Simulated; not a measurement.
# Lattice vibrations of BeSe along high-symmetry lines

BeSe (space group F4̄3m, No. 216), with a = 5.085 Å. Frequencies computed with LDA by linear response on a 4 × 4 × 4 mesh of wavevectors (a plane-wave cutoff of 420 eV and 8 × 8 × 8 k-points). Acoustic and optical branches have colours of their own.

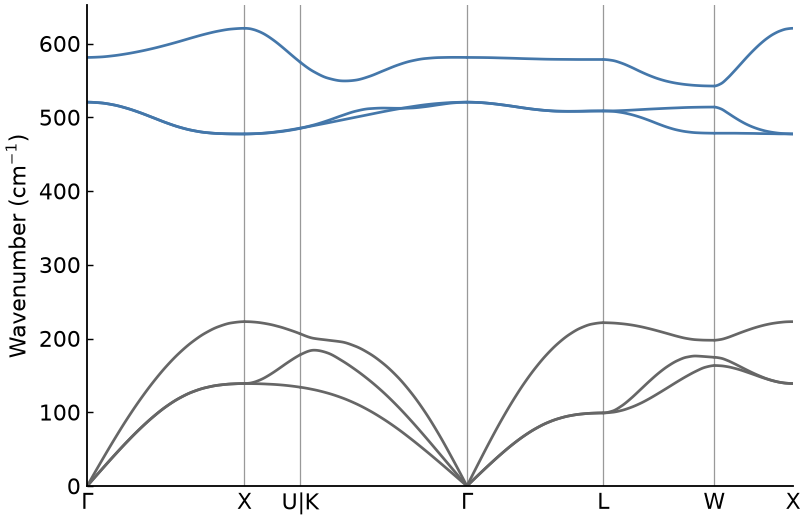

**What is the highest frequency on the path, in cm⁻¹ and in meV?** 621 cm⁻¹, which is 77.0 meV.

**Which of the acoustic branches coincide along a line from Γ?** Along Γ–X, for example, the two lowest branches coincide: they are the transverse acoustic pair, which reaches 139 cm⁻¹ at X.

**What do the slopes of the acoustic branches at Γ tell?** The slopes of the acoustic branches next to Γ give speeds of sound towards X of 3.7 km/s for the two transverse waves and 5.7 km/s for the longitudinal one.

**What is the widest gap in the spectrum on these lines?** It runs from 223 to 478 cm⁻¹, with three branches below it.

Close to Γ the long-range electric field of the longitudinal optical vibrations matters: towards X the highest mode starts at 581 cm⁻¹, while without that field no zone-centre mode would lie above 521 cm⁻¹.

Run time: 3.1 min on 2 threads of Arm Neoverse N1, shared host (DFPT phonons, LDA, BeSe, 2 atoms, k-mesh 8×8×8, cutoff 420 eV, q-mesh 4×4×4).
